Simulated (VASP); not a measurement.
# Driving VASP from ASE on PW

Do ASE scripts that read PW from different structure formats give one answer, and do several routes find one equilibrium volume? All runs use PBEsol. Left out of this account: 1 further run (self-consistent run: a reference on another mesh). The start is a cell from a database of measured crystal structures.

Main program and level: VASP 6.6.1; PBEsol; plane waves and PAW (P, W).

## (1) The structure

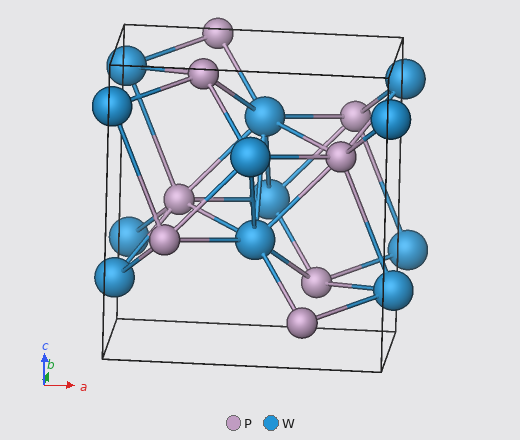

The starting structure, seen slightly off an axis (phosphorus pink, tungsten blue). 1×2×1 cells are drawn. Some periodic images of atoms are drawn too.

Structure file:

```xyz
8
Lattice="5.7170 0.0000 0.0000 0.0000 3.2380 0.0000 0.0000 0.0000 6.2190" Properties=species:S:1:pos:R:3 pbc="T T T"
P     4.5736    2.4285    3.8558
P     1.1434    0.8095    2.3632
P     4.0019    0.8095    0.7463
P     1.7151    2.4285    5.4727
W     0.0000    2.4285    1.0883
W     0.0000    0.8095    5.1307
W     2.8585    0.8095    4.1978
W     2.8585    2.4285    2.0212
```

## (2) Self-consistent run (PBEsol, through ASE)

A single point through ASE, with the structure read from a POSCAR.

run.py reads:

```python
import numpy as np
from ase.calculators.vasp import Vasp
from ase.io import read
from ase.dft.bandgap import bandgap

atoms = read('structure.vasp')

calc = Vasp(
    xc='pbesol',
    pp='PBE',
    prec='Accurate',
    encut=400,
    ediff=1e-06,
    nelm=100,
    ismear=-1,
    sigma=0.05,
    lreal=False,
    algo='Normal',
    nbands=30,
    lasph=True,
    lorbit=11,
    lwave=False,
    lcharg=False,
    kpar=8,
    isif=2,
    pp_version='64',
    setups={'P': '', 'W': ''},
    kpts=(5, 9, 5),
    gamma=True,
    txt='vasp.out',
)
atoms.calc = calc

print("energy (eV):", round(atoms.get_potential_energy(), 6))
print("Fermi level (eV):", round(calc.get_fermi_level(), 4))
print("forces (eV/A):")
print(np.round(atoms.get_forces(), 4))
print("stress (GPa, Voigt, tension positive):", np.round(atoms.get_stress() * 160.21766, 3))
gap, p1, p2 = bandgap(calc, direct=False)
print("gap on the mesh (eV):", round(gap, 4))
```

structure.vasp reads:

```
PW
1.0
    5.7170000000      0.0000000000      0.0000000000
    0.0000000000      3.2380000000      0.0000000000
    0.0000000000      0.0000000000      6.2190000000
P W
4 4
Direct
    0.8000000000      0.7500000000      0.6200000000
    0.2000000000      0.2500000000      0.3800000000
    0.7000000000      0.2500000000      0.1200000000
    0.3000000000      0.7500000000      0.8800000000
    0.0000000000      0.7500000000      0.1750000000
    0.0000000000      0.2500000000      0.8250000000
    0.5000000000      0.2500000000      0.6750000000
    0.5000000000      0.7500000000      0.3250000000
```

PAW data sets: P and W (PBE family, release 64).

The run is started by

```
$ export ASE_VASP_COMMAND="mpirun -np 8 vasp_std"
$ python run.py
```

The program printed:

```text
energy (eV): -79.692223
Fermi level (eV): 9.3713
forces (eV/A):
[[-0.1858  0.     -2.9632]
 [ 0.1858  0.      2.9632]
 [ 0.1858 -0.     -2.9632]
 [-0.1858 -0.      2.9632]
 [-0.239   0.      0.5542]
 [ 0.239   0.     -0.5542]
 [ 0.239   0.      0.5542]
 [-0.239   0.     -0.5542]]
stress (GPa, Voigt, tension positive): [-13.381 -21.078 -12.923  -0.     -0.     -0.   ]
gap on the mesh (eV): 0.0
```

Wall time 20 s (8 MPI ranks of Intel Xeon Platinum 8488C (Sapphire Rapids), shared host); peak memory 2 GiB; 2.4 min of CPU time.

Lines that name or quote the potential files are left out of all logs, and their timing lines are given in words.

ASE turned this into the INCAR:

```
ENCUT = 400.000000
SIGMA = 0.050000
EDIFF = 1.00e-06
ALGO = Normal
GGA = PS
PREC = Accurate
ISIF = 2
ISMEAR = -1
KPAR = 8
LORBIT = 11
NBANDS = 30
NELM = 100
LASPH = .TRUE.
LCHARG = .FALSE.
LWAVE = .FALSE.
LREAL = .FALSE.
```

ASE turned this into the KPOINTS:

```
KPOINTS created by Atomic Simulation Environment
0
Gamma
5 9 5
0 0 0
```

vasp.out:

```text
[banner, memory and clock lines left out]
running    8 mpi-ranks, on    1 nodes
 distrk:  each k-point on    1 cores,    8 groups
 distr:  one band on    1 cores,    1 groups

 POSCAR found type information on POSCAR P W
 POSCAR found :  2 types and       8 ions
|                                                                             |
|           W    W    AA    RRRRR   N    N  II  N    N   GGGG   !!!           |
|           W    W   A  A   R    R  NN   N  II  NN   N  G    G  !!!           |
|           W    W  A    A  R    R  N N  N  II  N N  N  G       !!!           |
|           W WW W  AAAAAA  RRRRR   N  N N  II  N  N N  G  GGG   !            |
|           WW  WW  A    A  R   R   N   NN  II  N   NN  G    G                |
|           W    W  A    A  R    R  N    N  II  N    N   GGGG   !!!           |
|                                                                             |
|     For optimal performance we recommend to set                             |
|       NCORE = 2 up to number-of-cores-per-socket                            |
|     NCORE specifies how many cores store one orbital (NPAR=cpu/NCORE).      |
|     This setting can greatly improve the performance of VASP for DFT.       |
|     The default, NCORE=1 might be grossly inefficient on modern             |
|     multi-core architectures or massively parallel machines. Do your        |
|     Unfortunately you need to use the default for GW and RPA                |
|     calculations (for HF NCORE is supported but not extensively tested      |
|     yet).                                                                   |
|                                                                             |

|                                                                             |
|               ----> ADVICE to this user running VASP <----                  |
|                                                                             |
|     You enforced a specific xc type in the INCAR file but a different       |
|     [... a line on the potential file left out ...]
|     I HOPE YOU KNOW WHAT YOU ARE DOING!                                     |
|                                                                             |

 LDA part: xc-table for (Slater+PW92), standard interpolation
 POSCAR, INCAR and KPOINTS ok, starting setup
 FFT: planning ... GRIDC
 FFT: planning ... GRID_SOFT
 FFT: planning ... GRID
 WAVECAR not read
 entering main loop
       N       E                     dE             d eps       ncg     rms          rms(c)
DAV:   1     0.132739274666E+03    0.13274E+03   -0.16858E+04  2700   0.106E+03
DAV:   2    -0.695849880518E+02   -0.20232E+03   -0.19398E+03  3410   0.263E+02
DAV:   3    -0.828285514066E+02   -0.13244E+02   -0.12768E+02  3744   0.597E+01
DAV:   4    -0.831765611067E+02   -0.34801E+00   -0.34387E+00  3590   0.100E+01
DAV:   5    -0.831855169837E+02   -0.89559E-02   -0.89130E-02  3678   0.146E+00    0.564E+01
DAV:   6    -0.802523822283E+02    0.29331E+01   -0.86545E+00  3882   0.123E+01    0.262E+01
DAV:   7    -0.797365997717E+02    0.51578E+00   -0.11767E+00  3322   0.511E+00    0.749E+00
DAV:   8    -0.797158675851E+02    0.20732E-01   -0.17236E-01  3760   0.206E+00    0.827E-01
DAV:   9    -0.797098810408E+02    0.59865E-02   -0.13296E-02  3332   0.539E-01    0.520E-01
DAV:  10    -0.797093759085E+02    0.50513E-03   -0.65219E-03  3656   0.351E-01    0.165E-01
DAV:  11    -0.797093414856E+02    0.34423E-04   -0.57370E-04  3552   0.108E-01    0.843E-02
DAV:  12    -0.797093488137E+02   -0.73281E-05   -0.56772E-05  3274   0.360E-02    0.436E-02
DAV:  13    -0.797093420664E+02    0.67474E-05   -0.38751E-05  3314   0.272E-02    0.566E-03
DAV:  14    -0.797093419223E+02    0.14402E-06   -0.30044E-06  2640   0.100E-02
   1 F= -.79709342E+02 E0= -.79692223E+02  d E =-.342388E-01
```

From OUTCAR (step 2):

```text
ion  position               nearest neighbor table
   1  0.800  0.750  0.620-   6 2.36   6 2.36   7 2.38   7 2.38   8 2.51   5 2.99
   2  0.200  0.250  0.380-   5 2.36   5 2.36   8 2.38   8 2.38   7 2.51   6 2.99
   3  0.700  0.250  0.120-   8 2.36   8 2.36   5 2.38   5 2.38   6 2.51   7 2.99
   4  0.300  0.750  0.880-   7 2.36   7 2.36   6 2.38   6 2.38   5 2.51   8 2.99
   5  0.000  0.750  0.175-   2 2.36   2 2.36   3 2.38   3 2.38   4 2.51   6 2.71   6 2.71   1 2.99
                             8 3.01   8 3.01
   6  0.000  0.250  0.825-   1 2.36   1 2.36   4 2.38   4 2.38   3 2.51   5 2.71   5 2.71   2 2.99
                             7 3.01   7 3.01
   7  0.500  0.250  0.675-   4 2.36   4 2.36   1 2.38   1 2.38   2 2.51   8 2.71   8 2.71   3 2.99
                             6 3.01   6 3.01
   8  0.500  0.750  0.325-   3 2.36   3 2.36   2 2.38   2 2.38   1 2.51   7 2.71   7 2.71   4 2.99
                             5 3.01   5 3.01

  LATTYP: Found a simple orthorhombic cell.
 ALAT       =     3.2380000000
 B/A-ratio  =     1.7655960469
 C/A-ratio  =     1.9206300185

 Subroutine GETGRP returns: Found  8 space group operations
 (whereof  2 operations were pure point group operations)

The static configuration has the point symmetry S_2 .
 The point group associated with its full space group is D_2h.

 Found     45 irreducible k-points:

   k-points           NKPTS =     45   k-points in BZ     NKDIM =     45   number of bands    NBANDS=     30

   dimension x,y,z NGX =    40 NGY =   24 NGZ =   42
   dimension x,y,z NGXF=    80 NGYF=   48 NGZF=   84

   ENCUT  =  400.0 eV  29.40 Ry    5.42 a.u.   9.32  5.28 10.14*2*pi/ulx,y,z

   NELECT =      44.0000    total number of electrons

 k-points in reciprocal lattice and weights: KPOINTS created by Atomic Simulation Env
   0.00000000  0.00000000  0.00000000       0.004
   0.20000000  0.00000000  0.00000000       0.009
   0.40000000  0.00000000  0.00000000       0.009
   0.00000000  0.11111111  0.00000000       0.009
   0.20000000  0.11111111  0.00000000       0.018
   0.40000000  0.11111111  0.00000000       0.018
   0.00000000  0.22222222  0.00000000       0.009
   0.20000000  0.22222222  0.00000000       0.018
   0.40000000  0.22222222  0.00000000       0.018
[...]
0.20000000  0.44444444  0.40000000       0.036
   0.40000000  0.44444444  0.40000000       0.036

 average (electrostatic) potential at core
       1 -79.8629       2 -79.8629       3 -79.8629       4 -79.8629       5 -36.0851
       6 -36.0851       7 -36.0851       8 -36.0851

 E-fermi :   9.3713

 k-point     1 :       0.0000    0.0000    0.0000
  band No.  band energies     occupation
    ...
     20       7.8616      2.00000
     21       8.3888      2.00000
     22       8.6360      2.00000
     23       8.7370      1.99999
     24       8.9963      1.99889
     25      10.2815      0.00000
     26      10.6041      0.00000
     27      10.6386      0.00000
     28      10.8556      0.00000
     29      11.6304      0.00000
    ...

 k-point     2 :       0.2000    0.0000    0.0000
  band No.  band energies     occupation
    ...
     19       7.6753      2.00000
     20       7.7630      2.00000
     21       8.1176      2.00000
     22       8.1783      2.00000
     23       9.2551      1.82163
     24       9.9980      0.00001
     25      10.1512      0.00000
     26      10.5910      0.00000
     27      10.6822      0.00000
     28      10.8855      0.00000
    ...

 k-point     3 :       0.4000    0.0000    0.0000
  band No.  band energies     occupation
    ...
     18       6.8684      2.00000
     19       7.5322      2.00000
     20       7.7291      2.00000
     21       8.0334      2.00000
     22       8.2729      2.00000
     23       9.8528      0.00013
     24      10.3087      0.00000
     25      10.8115      0.00000
     26      10.8504      0.00000
     27      10.9229      0.00000
    ...

  Total        9.6148879     15.1452045      9.2856682      0.0000000      0.0000000      0.0000000
  in kB      133.8101984    210.7755017    129.2284549      0.0000000      0.0000000      0.0000000
  external PRESSURE =     157.9380517 kB  Pullay stress =       0.0000000 kB

  energy-cutoff  :      400.00
  volume of cell :      115.12
      direct lattice vectors                 reciprocal lattice vectors
     5.717000000  0.000000000  0.000000000     0.174916914  0.000000000  0.000000000
     0.000000000  3.238000000  0.000000000     0.000000000  0.308832613  0.000000000
     0.000000000  0.000000000  6.219000000     0.000000000  0.000000000  0.160797556

 POSITION                                       TOTAL-FORCE (eV/Angst)
 -----------------------------------------------------------------------------------
      4.57360      2.42850      3.85578        -0.185753      0.000000     -2.963152
      1.14340      0.80950      2.36322         0.185753      0.000000      2.963152
      4.00190      0.80950      0.74628         0.185753     -0.000000     -2.963152
      1.71510      2.42850      5.47272        -0.185753     -0.000000      2.963152
      0.00000      2.42850      1.08832        -0.238983      0.000000      0.554226
      0.00000      0.80950      5.13068         0.238983      0.000000     -0.554226
      2.85850      0.80950      4.19782         0.238983      0.000000      0.554226
      2.85850      2.42850      2.02118        -0.238983      0.000000     -0.554226
 -----------------------------------------------------------------------------------
    total drift:                               -0.000000     -0.000000      0.000000

  FREE ENERGIE OF THE ION-ELECTRON SYSTEM (eV)
  ---------------------------------------------------
  free  energy   TOTEN  =       -79.7093419223 eV

  energy  without entropy=      -79.6751030975  energy(sigma->0) =      -79.69222251

 total charge
# of ion       s       p       d       tot
------------------------------------------
    1        1.017   1.533   0.000   2.550
    2        1.017   1.533   0.000   2.550
    3        1.017   1.533   0.000   2.550
    4        1.017   1.533   0.000   2.550
    5        0.615   0.738   4.554   5.907
    6        0.615   0.738   4.554   5.907
    7        0.615   0.738   4.554   5.907
    8        0.615   0.738   4.554   5.907
--------------------------------------------------
tot          6.525   9.085  18.216  33.826

[... 3 further parts left out ...]
```

The PAW data sets were made with PBE, which is usual practice but a small mismatch for other functionals. At this level the cell is under a pressure of 15.8 GPa, so at these settings it is away from equilibrium. The data set W keeps the semicore shell frozen, which is cheaper and a little less accurate.

Numbers from this step:

* SCF cycles: 14
* electrons: 44
* bands: 30
* irreducible k-points: 45
* symmetry operations: 8
* free energy (TOTEN): -79.7093 eV
* energy at zero smearing: -79.6922 eV
* Fermi energy: 9.371 eV
* pressure: 15.79 GPa
* metallic: yes

Force by atom:

```
atom  x (eV/Å)  y (eV/Å)  z (eV/Å)  size
  P1     -0.19      0.00     -2.96  2.97
  P2      0.19      0.00      2.96  2.97
  P3      0.19      0.00     -2.96  2.97
  P4     -0.19      0.00      2.96  2.97
  W5     -0.24      0.00      0.55  0.60
  W6      0.24      0.00     -0.55  0.60
  W7      0.24      0.00      0.55  0.60
  W8     -0.24      0.00     -0.55  0.60
```

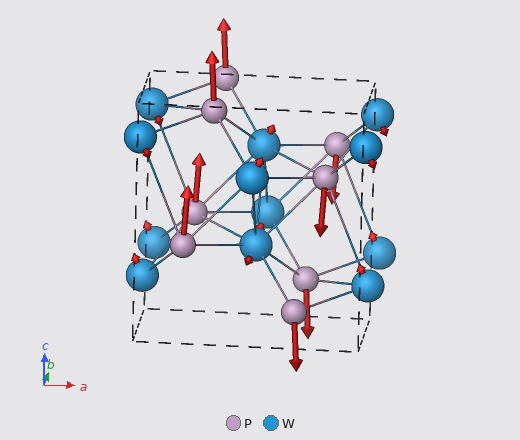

Force as arrows, the longest 2.97 eV/Å. 1×2×1 cells are drawn. Some periodic images of atoms are drawn too.

The pressure is 15.79 GPa and the largest force 2.969 eV/Å, so the cell is not at a minimum at these settings.

(Continued in part 2 of 5.)

[Lines on the potential files, build, host, timing and source positions are cut from VASP's logs without a mark.]

[Logs are printed without paths, hosts, clocks, repeated set-up lines and the standing remarks that a program may print on its own settings, such as how far it seeks lower states.]

[Hosts, paths, dates, database ids (printed as entryN), source tags and the programs' standing remarks are cut or masked in the printed files.]

[A measured line is paired with the nearest computed mode of its activity, which favours agreement.]

[In band tables of VASP the shares of atoms and orbitals are scaled to a sum of 1 inside the atoms' spheres.]
